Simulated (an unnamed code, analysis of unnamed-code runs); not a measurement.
## Ge_Al (−1) in a 72-atom cell of AlN (P6_3mc)

Wanted: the geometry of Ge_Al at charge −1 in AlN (P6_3mc), and the states that it brings. We take a cell of 72 host atoms with 1 Al taken out and 1 Ge put in.

Main program and level: unnamed code; plane-wave PAW DFT, PBE; relaxation and single points of a defect supercell at fixed charge in a uniform background.

## (1) The starting structure

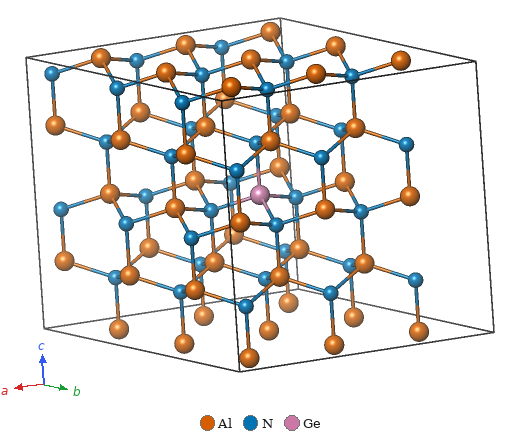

Start, viewed from a free direction; aluminium orange, nitrogen blue, germanium pink. Some periodic images of atoms are drawn too.

The cell holds 72 atoms: 35 Al, 36 N and 1 Ge. Its edges and angles: a = 9.389 Å, b = 9.389 Å, c = 10.035 Å, α = 90.0°, β = 90.0°, γ = 120.0°. It derives from AlN (space group P6_3mc). Nearest the centre at fractional (0.444, 0.556, 0.500): Ge34 at 0.00 Å, N11 at 1.90 Å, N43 at 1.90 Å, N35 at 1.90 Å, N40 at 1.91 Å, Al9 at 3.09 Å, Al13 at 3.09 Å, Al41 at 3.09 Å. The cell carries charge −1.

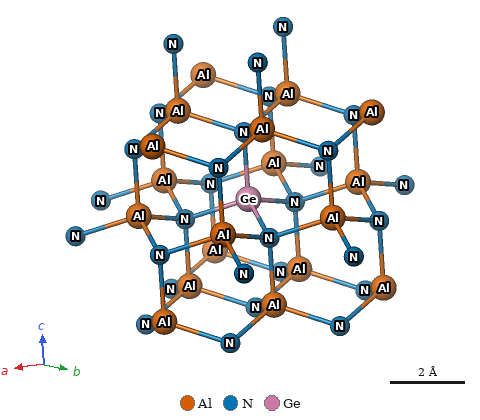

The atoms within 5 Å of the centre.

Structure file:

```xyz
72
Lattice="9.3893 0.0000 0.0000 -4.6946 8.1313 0.0000 0.0000 0.0000 10.0348" Properties=species:S:1:pos:R:3 pbc="T T T"
Al    1.5649    0.9035    2.5049
Al    0.0000    1.8070    5.0136
N     1.5649    0.9035    4.4192
N     0.0000    1.8070    1.9104
Al    1.5649    0.9035    7.5223
Al    0.0000    1.8070   10.0310
N     1.5649    0.9035    9.4366
N     0.0000    1.8070    6.9279
Al    0.0000    3.6139    2.5049
Al   -1.5649    4.5174    5.0136
N     0.0000    3.6139    4.4192
N    -1.5649    4.5174    1.9104
Al    0.0000    3.6139    7.5223
Al   -1.5649    4.5174   10.0310
N     0.0000    3.6139    9.4366
N    -1.5649    4.5174    6.9279
Al   -1.5649    6.3244    2.5049
Al   -3.1298    7.2279    5.0136
N    -1.5649    6.3244    4.4192
N    -3.1298    7.2279    1.9104
Al   -1.5649    6.3244    7.5223
Al   -3.1298    7.2279   10.0310
N    -1.5649    6.3244    9.4366
N    -3.1298    7.2279    6.9279
Al    4.6946    0.9035    2.5049
Al    3.1298    1.8070    5.0136
N     4.6946    0.9035    4.4192
N     3.1298    1.8070    1.9104
Al    4.6946    0.9035    7.5223
Al    3.1298    1.8070   10.0310
N     4.6946    0.9035    9.4366
N     3.1298    1.8070    6.9279
Al    3.1298    3.6139    2.5049
Ge    1.5649    4.5174    5.0136
N     3.1298    3.6139    4.4192
N     1.5649    4.5174    1.9104
Al    3.1298    3.6139    7.5223
Al    1.5649    4.5174   10.0310
N     3.1298    3.6139    9.4366
N     1.5649    4.5174    6.9279
Al    1.5649    6.3244    2.5049
Al    0.0000    7.2279    5.0136
N     1.5649    6.3244    4.4192
N     0.0000    7.2279    1.9104
Al    1.5649    6.3244    7.5223
Al    0.0000    7.2279   10.0310
N     1.5649    6.3244    9.4366
N     0.0000    7.2279    6.9279
Al    7.8244    0.9035    2.5049
Al    6.2595    1.8070    5.0136
N     7.8244    0.9035    4.4192
N     6.2595    1.8070    1.9104
Al    7.8244    0.9035    7.5223
Al    6.2595    1.8070   10.0310
N     7.8244    0.9035    9.4366
N     6.2595    1.8070    6.9279
Al    6.2595    3.6139    2.5049
Al    4.6946    4.5174    5.0136
N     6.2595    3.6139    4.4192
N     4.6946    4.5174    1.9104
Al    6.2595    3.6139    7.5223
Al    4.6946    4.5174   10.0310
N     6.2595    3.6139    9.4366
N     4.6946    4.5174    6.9279
Al    4.6946    6.3244    2.5049
Al    3.1298    7.2279    5.0136
N     4.6946    6.3244    4.4192
N     3.1298    7.2279    1.9104
Al    4.6946    6.3244    7.5223
Al    3.1298    7.2279   10.0310
N     4.6946    6.3244    9.4366
N     3.1298    7.2279    6.9279
```

The host's dielectric constants go in as inputs: (4.49, 4.49, 4.72) for the electrons alone, (8.15, 8.15, 9.65) with the ions, computed on the host (DFPT, PBEsol, on the r2SCAN cell), and a cell off the functional's own equilibrium shifts the ionic part.

The cell's shortest repeat is 9.4 Å.

## (2) Geometry, PBE

Random displacements of about 0.05 Å break the site symmetry at the start, so that the relaxation can reach a distorted minimum if there is one. Forces are taken at the zone centre alone. The cell holds 1 electron more than the neutral one, with a uniform background that keeps it neutral on the whole.

qm1.relax_smeared/input.yaml reads:

```yaml
crystal:
  lattice:
    - [3.12975696, 3.0e-08, 0.0]
    - [-1.5648785, 2.71044902, 0.0]
    - [0.0, 0.0, 5.0174033]
  atoms:
    - { symbol: Al, position: [0.66666667, 0.33333333, 0.49923537] }
    - { symbol: Al, position: [0.33333333, 0.66666667, 0.99923537] }
    - { symbol: "N", position: [0.66666667, 0.33333333, 0.88076463] }
    - { symbol: "N", position: [0.33333333, 0.66666667, 0.38076463] }
  supercell: [3, 3, 2]
  defects: [{ substitution: { at: 33, symbol: Ge } }]
total_charge: -1
basis:
  ecutwfc: 420
  xc_grid: 2
hamiltonian:
  xc: pbe
  pseudopotentials: { kind: paw, paw: { folder: soft_1 } }
kpoints:
  mp_grid: { grid: [1, 1, 1] }
scf:
  occupations: { method: fermi_dirac, width: 0.01 }
  max_iter: 80
output:
  forces: true
  charged_corrections: { epsilon: [4.49, 4.49, 4.72], static_epsilon: [8.15, 8.15, 9.65] }
relax:
  f_tol: 0.01
  max_steps: 80
  random_displacement: { amplitude: 0.05, seed: 6133 }
checkpoint:
  write: "../qm1.relax_smeared.run"
  compress: false
  write_wavefunctions: true
  write_every: 100000
```

On the command line:

```bash
$ dft run input.yaml --threads 4 --pin off --max-ram 7536MiB --backend cpu --events-out ev --progress --plain --runs-dir out
```

Numbers of over 12 decimals in the logs are rounded to 6 here.

The log of the run:

```text
[... repeated set-up lines and file paths are left out, and long positions are rounded to six places ...]
Engine: dft, aarch64-unknown-linux-gnu
Pseudopotentials: kind: paw
Pseudopotential: Al, paw, valence charge 3, recommended cutoff 420 eV (normal), soft_1/Al.paw
Pseudopotential: N, paw, valence charge 5, recommended cutoff 420 eV (normal), soft_1/N.paw
Pseudopotential: Ge, paw, valence charge 14, recommended cutoff 420 eV (normal), soft_1/Ge.paw
Functional definition: PBE
  parameter kappa = 0.804
  parameter beta = 0.066725
  exchange = pbe_x(kappa = kappa, mu = beta*pi^2/3)
  correlation = pbe_c(beta = beta)
Crystal: 72 atoms, lattice volume = 766.132 Å³
Basis set: ecut = 420 eV, 14913 PW (Γ), exchange–correlation on 128×128×144 points (8 copies of the dense FFT grid, shifted against one another)
Bands: 222, of which v1, the nominal top of the filled ones, is band 150 counted from 1 (149 counted from 0)
Symmetry: 1 space group operations
k-points: 1
Non-local potential: Al, projectors of the file, l = 0: 2, l = 1: 2, l = 2: 1
Non-local potential: N, projectors of the file, l = 0: 2, l = 1: 2, l = 2: 1
Non-local potential: Ge, projectors of the file, l = 0: 2, l = 1: 2, l = 2: 3, l = 3: 1
PAW form: soft (Blöchl's): semilocal exchange-correlation on the pseudo side does not see the compensation charge
PAW one-centre angular grid: Al, 110 points (default); XC on 64 Gauss nodes
PAW one-centre angular grid: N, 110 points (default); XC on 64 Gauss nodes
PAW one-centre angular grid: Ge, 590 points (default); XC on 64 Gauss nodes
Initial density: superposition of atomic densities (chi_scale 0.1, normalization cell, long waves kept (reshape's long-wave potential 0.16 eV rms))
Initial wavefunctions: pseudopotential atomic-orbital guess
Functional: x = pbe(κ = 0.804, μ = 0.219515), c = pbe(β = 0.066725)
SCF iter   1: F=—  HF=-37059.290370 eV  |F-HF|=—  |Δ(HF+E_count)|=         —  Δρ=1.33e-1  dr2=1.66e2  ethr=3.10e-3  ⟨swp⟩=6.0  Hψ=1013  notcnv=0  defer=4
preconditioner: auto → Resta (q_TF=auto, 2.334 Å⁻¹)  ε∞=3.7  [insulator: Δε(μ)=1.242 eV  Ē_g=13.972 eV  σ=0.010 eV  W_gap=1.00  n_scr=162 (ndim 8)  ℏωp=22.8 eV  f_vac=0.000  D(μ)=0.00/eV (n_scr^D=0)  ε∞_Penn≈3.7]
SCF iter   2: F=—  HF=-37016.190636 eV  |F-HF|=—  |Δ(HF+E_count)|=    4.31e1  Δρ=5.03e-2  dr2=2.30e1  ethr=3.10e-3  ⟨swp⟩=3.0  Hψ=406  notcnv=0  defer=68
SCF iter   3: F=—  HF=-37010.172144 eV  |F-HF|=—  |Δ(HF+E_count)|=    6.02e0  Δρ=1.58e-2  dr2=1.37e0  ethr=3.10e-3  ⟨swp⟩=2.0  Hψ=383  notcnv=0  defer=68
SCF iter   4: F=—  HF=-37010.086515 eV  |F-HF|=—  |Δ(HF+E_count)|=   8.56e-2  Δρ=1.39e-3  dr2=1.21e-2  ethr=4.56e-4  ⟨swp⟩=3.0  Hψ=301  notcnv=0  defer=68
SCF iter   5: F=—  HF=-37010.098146 eV  |F-HF|=—  |Δ(HF+E_count)|=   1.16e-2  Δρ=3.88e-4  dr2=9.08e-4  ethr=4.02e-6  ⟨swp⟩=3.0  Hψ=309  notcnv=0  defer=68
SCF iter   6: F=—  HF=-37010.099300 eV  |F-HF|=—  |Δ(HF+E_count)|=   1.15e-3  Δρ=1.10e-4  dr2=9.90e-5  ethr=3.03e-7  ⟨swp⟩=2.0  Hψ=376  notcnv=0  defer=68
SCF iter   7: F=—  HF=-37010.099279 eV  |F-HF|=—  |Δ(HF+E_count)|=   2.07e-5  Δρ=3.86e-5  dr2=1.10e-5  ethr=3.30e-8  ⟨swp⟩=2.0  Hψ=304  notcnv=0  defer=68
SCF iter   8: F=-37010.099272 eV  HF=-37010.099272 eV  |F-HF|=8.20e-8  |Δ(HF+E_count)|=   7.07e-6  Δρ=1.08e-5  dr2=7.29e-7  ethr=8.33e-10  ⟨swp⟩=4.0  Hψ=676  notcnv=0
SCF 1 converged in 8 iterations: F = -37010.099272 eV  dr2 = 7.29e-7
  greatest PAW one-centre occupation: 0.999 electrons in one spin orbital (limit 2), on the Ge atom at site 33 (counted from 0), in its partial waves of l = 2
relax step   1: F+E_penalty+E_count = -37010.09927222 eV  Δ(F+E_penalty+E_count) = +0.000e0 eV  max|allowed force component| = 1.801e0 eV/Å  Δτ_max = 0.0000 Å  (8 SCF iters, dr2 threshold 2.50e-6 eV, accepted)
[... the SCF cycles and remarks between the steps are left out from here to the last step ...]
relax step   2: F+E_penalty+E_count = -37011.48640309 eV  Δ(F+E_penalty+E_count) = -1.387e0 eV  max|allowed force component| = 1.160e0 eV/Å  Δτ_max = 0.0540 Å  (6 SCF iters, dr2 threshold 1.00e-4 eV, accepted)
relax step   3: F+E_penalty+E_count = -37012.12611198 eV  Δ(F+E_penalty+E_count) = -6.397e-1 eV  max|allowed force component| = 2.519e-1 eV/Å  Δτ_max = 0.0816 Å  (6 SCF iters, dr2 threshold 8.41e-5 eV, accepted)
relax step   4: F+E_penalty+E_count = -37012.17220342 eV  Δ(F+E_penalty+E_count) = -4.609e-2 eV  max|allowed force component| = 2.642e-1 eV/Å  Δτ_max = 0.0575 Å  (6 SCF iters, dr2 threshold 3.97e-6 eV, accepted)
relax step   5: F+E_penalty+E_count = -37012.20765350 eV  Δ(F+E_penalty+E_count) = -3.545e-2 eV  max|allowed force component| = 4.122e-1 eV/Å  Δτ_max = 0.0303 Å  (6 SCF iters, dr2 threshold 4.36e-6 eV, accepted)
relax step   6: F+E_penalty+E_count = -37012.29841667 eV  Δ(F+E_penalty+E_count) = -9.076e-2 eV  max|allowed force component| = 6.364e-1 eV/Å  Δτ_max = 0.1790 Å  (6 SCF iters, dr2 threshold 1.00e-4 eV, accepted)
relax step   7: F+E_penalty+E_count = -37012.34253786 eV  Δ(F+E_penalty+E_count) = -4.412e-2 eV  max|allowed force component| = 6.369e-1 eV/Å  Δτ_max = 0.0269 Å  (5 SCF iters, dr2 threshold 1.00e-4 eV, accepted)
relax step   8: F+E_penalty+E_count = -37012.47190524 eV  Δ(F+E_penalty+E_count) = -1.294e-1 eV  max|allowed force component| = 4.794e-1 eV/Å  Δτ_max = 0.1947 Å  (6 SCF iters, dr2 threshold 1.00e-4 eV, accepted)
relax step   9: F+E_penalty+E_count = -37012.64757048 eV  Δ(F+E_penalty+E_count) = -1.757e-1 eV  max|allowed force component| = 5.609e-1 eV/Å  Δτ_max = 0.1961 Å  (6 SCF iters, dr2 threshold 1.00e-4 eV, accepted)
relax step  10: F+E_penalty+E_count = -37012.64841641 eV  Δ(F+E_penalty+E_count) = -8.459e-4 eV  max|allowed force component| = 1.668e0 eV/Å  Δτ_max = 0.1952 Å  (6 SCF iters, dr2 threshold 1.00e-4 eV, accepted)
relax step  11: F+E_penalty+E_count = -37012.75124834 eV  Δ(F+E_penalty+E_count) = -1.028e-1 eV  max|allowed force component| = 5.516e-1 eV/Å  Δτ_max = 0.0972 Å  (5 SCF iters, dr2 threshold 1.00e-4 eV, accepted)
relax step  12: F+E_penalty+E_count = -37012.76832482 eV  Δ(F+E_penalty+E_count) = -1.708e-2 eV  max|allowed force component| = 5.970e-2 eV/Å  Δτ_max = 0.0422 Å  (4 SCF iters, dr2 threshold 3.33e-5 eV, accepted)
relax step  13: F+E_penalty+E_count = -37012.76877915 eV  Δ(F+E_penalty+E_count) = -4.543e-4 eV  max|allowed force component| = 1.023e-2 eV/Å  Δτ_max = 0.0036 Å  (5 SCF iters, dr2 threshold 2.23e-7 eV, accepted)
SCF iter   1: F=—  HF=-37012.768890 eV  |F-HF|=—  |Δ(HF+E_count)|=         —  Δρ=4.64e-5  dr2=1.70e-5  ethr=6.40e-8  ⟨swp⟩=5.0  Hψ=505  notcnv=0  defer=66
SCF iter   2: F=—  HF=-37012.768808 eV  |F-HF|=—  |Δ(HF+E_count)|=   8.19e-5  Δρ=2.08e-5  dr2=3.60e-6  ethr=5.67e-9  ⟨swp⟩=2.0  Hψ=402  notcnv=0  defer=66
SCF iter   3: F=—  HF=-37012.768807 eV  |F-HF|=—  |Δ(HF+E_count)|=   8.78e-7  Δρ=8.46e-6  dr2=5.26e-7  ethr=1.20e-9  ⟨swp⟩=2.0  Hψ=306  notcnv=0  defer=66
SCF iter   4: F=-37012.768807 eV  HF=-37012.768807 eV  |F-HF|=1.08e-8  |Δ(HF+E_count)|=   9.26e-8  Δρ=2.36e-6  dr2=3.87e-8  ethr=3.33e-11  ⟨swp⟩=4.0  Hψ=583  notcnv=0
SCF 14 converged in 4 iterations: F = -37012.768807 eV  dr2 = 3.87e-8
relax step  14: F+E_penalty+E_count = -37012.76880667 eV  Δ(F+E_penalty+E_count) = -2.752e-5 eV  max|allowed force component| = 7.051e-4 eV/Å  Δτ_max = 0.0006 Å  (4 SCF iters, accepted)
NSCF: frozen V_eff on 1 k-points
the band table was solved once a step of the walk had ended and its energy, with any forces and stress, was formed, with the checks that follow a solve (1092 applications of the Hamiltonian). They found nothing against the state; [...]
SCF converged after 4 iterations
Free energy (F): -37012.768807 eV
Harris-Foulkes:  -37012.768807 eV  (|F-HF|=1.08e-8)
Internal energy: -37012.768807 eV  (E = F + TS)
E sigma→0 (E₀):  -37012.768807 eV
Fermi energy:    10.341550 eV
--- Per-component energies (eV) ---
  E_band       = 408.709583
  E_kinetic    = 5720.499555
  E_local      = -10307.227364  (includes V_loc(G=0)·N_el)
  E_nonlocal   = 1806.096220
  E_hartree    = 4116.685659
  E_xc         = -3605.731170
  E_vxc        = -3895.197100  (∫ρ·V_xc dr)
  E_paw        = -23062.953129  (= ΣΔE_a)
  E_vpaw       = -1148.865895  (= ΣTr[D̂ρ^β])
  E_aug_tail   = 0.031533  (compensation charges beyond the density's cutoff)
  E_ewald      = -11680.170111
  E_smearing   = -0.000000  (= −TS)
  E_closure    = 0.000000  (closes the sum)
  E_deformation_potential = -16.946110  (in the stress; not in F)
  Σ components = -37012.768807   (vs F -37012.768807, Δ=0.00e0)
--- Forces (eV/Å), atoms counted from 1 ---
  atom   1  Al    -0.00001568    -0.00002758    -0.00030519
  atom   2  Al     0.00002622     0.00011786     0.00036671
  [... 6 atoms left out ...]
  atom   9  Al     0.00016496     0.00010521    -0.00028230
  [... 1 atom left out ...]
  atom  11  N     -0.00002317    -0.00009750     0.00008802
  [... 1 atom left out ...]
  atom  13  Al    -0.00058839    -0.00027512    -0.00009951
  [... 19 atoms left out ...]
  atom  33  Al    -0.00004342     0.00002045    -0.00005512
  atom  34  Ge     0.00000292     0.00003323     0.00017287
  atom  35  N     -0.00012118     0.00005294     0.00004042
  [... 4 atoms left out ...]
  atom  40  N     -0.00006650     0.00010524     0.00065493
  atom  41  Al    -0.00001593    -0.00020562    -0.00030251
  [... 1 atom left out ...]
  atom  43  N      0.00001507     0.00007562     0.00007469
  [... 1 atom left out ...]
  atom  45  Al    -0.00000951     0.00060216    -0.00009688
  [... 27 atoms left out ...]
  max |Σ_I F_I| component: 3.02e-5 eV/Å
--- Charged-cell corrections in eV (Makov–Payne, q = -1.000 e, ε = [8.150, 8.150, 9.650]) ---
  F (periodic)     = -37012.768807  (uncorrected; the corrections below are reported, never added to it)
  E_corr1          = +0.260789  (monopole, q²α_M/2ε̄L, of the cell on which ε is isotropic)
  F Makov-Payne    = -37012.508017  (F + E_corr1; no measured alignment; for a localised charge, not one spread in a band: unchecked)
  no potential alignment in this run, which stands beside a crystal: run the host's input off dft write-host-input, and read the two finished runs by dft place-levels (neither reads a slab, a wire or a sheet, whose cell leaves a vacuum)
--- Band table (eV) ---
  k-point 0: bands = ["-15.2324", "-15.2324", "-15.1819", "-15.1819", [... 214 left out ...] "17.3523", "17.5288", "17.5288", "17.6735"]
--- Relaxed structure (14 steps of the walk, 14 accepted, 0 SCFs on fresh bases) ---
  F+E_penalty+E_count = -37012.76880667 eV   max|allowed force component| = 7.051e-4 eV/Å
  atoms:
    - { symbol: Al, position: [0.221538, 0.109914, 0.250020] }
    - { symbol: Al, position: [0.111820, 0.224213, 0.497206] }
    [... 6 atoms left out ...]
    - { symbol: Al, position: [0.223099, 0.444839, 0.237699] }
    [... 1 atom left out ...]
    - { symbol: N, position: [0.214052, 0.440315, 0.427043] }
    [... 1 atom left out ...]
    - { symbol: Al, position: [0.219482, 0.443030, 0.760952] }
    [... 19 atoms left out ...]
    - { symbol: Al, position: [0.554901, 0.444839, 0.237695] }
    - { symbol: Ge, position: [0.444302, 0.555434, 0.506032] }
    - { symbol: N, position: [0.559428, 0.440311, 0.427039] }
    [... 4 atoms left out ...]
    - { symbol: N, position: [0.444300, 0.555441, 0.777351] }
    - { symbol: Al, position: [0.554900, 0.776639, 0.237700] }
    [... 1 atom left out ...]
    - { symbol: N, position: [0.559423, 0.785684, 0.427045] }
    [... 1 atom left out ...]
    - { symbol: Al, position: [0.556710, 0.780259, 0.760953] }
    [... 27 atoms left out ...]
```

Elapsed: 50 s, on 4 threads of Arm Neoverse V1, shared host; peak memory 0.89 GiB.

The steps of the relaxation:

```csv
step,energy less that of the first step (eV),largest force component (eV/Å)
1,0.0000,1.8012
2,-1.3871,1.1601
3,-2.0268,0.2520
4,-2.0729,0.2642
5,-2.1084,0.4122
6,-2.1991,0.6364
7,-2.2433,0.6369
8,-2.3726,0.4794
9,-2.5483,0.5609
10,-2.5491,1.6680
11,-2.6520,0.5516
12,-2.6691,0.0597
13,-2.6695,0.0102
14,-2.6695,0.0007
```

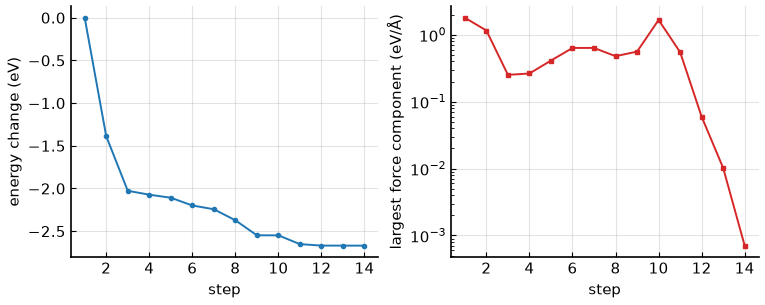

Energy and largest force along the relaxation.

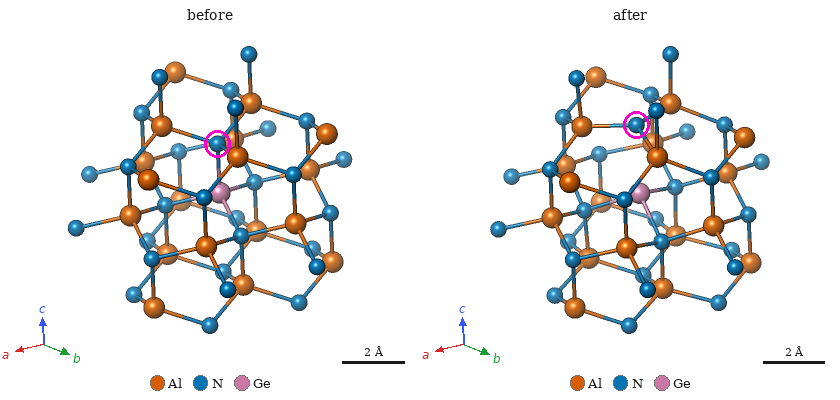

Before and after: the atoms that start within 5 Å of the centre. N40, which moves most, is ringed if it is among them.

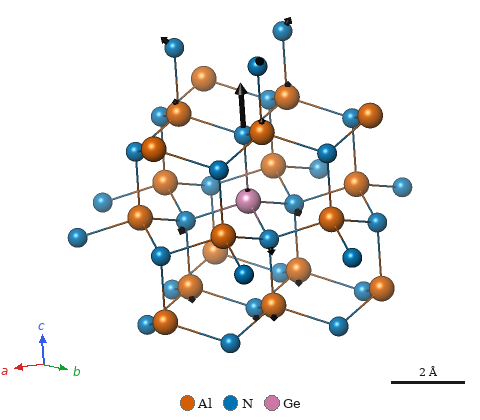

Displacements in the relaxation from the typed sites near the centre, exaggerated, the mean shift taken out; the longest in the cell stands for 0.87 Å.

The atoms that moved most (Å, from the sites as typed, ahead of the random displacement, the mean shift of all atoms taken out):

```csv
atom,dx,dy,dz,length
N40,0.000,0.000,0.867,0.867
Al38,0.000,0.000,-0.238,0.238
N47,0.000,0.130,0.111,0.171
N15,-0.112,-0.065,0.111,0.171
N39,0.112,-0.065,0.111,0.171
N35,0.057,-0.033,-0.139,0.154
N11,-0.057,-0.033,-0.139,0.154
N43,0.000,0.065,-0.139,0.154
```

The largest force component ends at 0.0007 eV/Å, within the tolerance of 0.01 eV/Å. The energy fell by 2.67 eV, counted from the randomly displaced start.

Neighbours of Ge34 at the end:

```csv
atom,distance (Å)
N11,2.033
N43,2.033
N35,2.033
N40,2.723
Al26,3.117
Al58,3.117
Al2,3.117
Al66,3.117
Al10,3.117
Al42,3.117
Al37,3.144
Al13,3.144
Al45,3.144
```

Among the bonds that opened: N40–Ge34 1.91 to 2.72 Å.

(Continued in part 2 of 2.)

[Logs are printed without paths, hosts, clocks, repeated set-up lines and the standing remarks that a program may print on its own settings, such as how far it seeks lower states.]

[Hosts, paths, dates, database ids (printed as entryN), source tags and the programs' standing remarks are cut or masked in the printed files.]

[A defect's name tells the site on which it was built; relaxed atoms can leave that site.]

[For some hosts the program warned that the k-mesh of the response run may be too coarse for force constants and the static dielectric constant; such warnings are not shown here.]
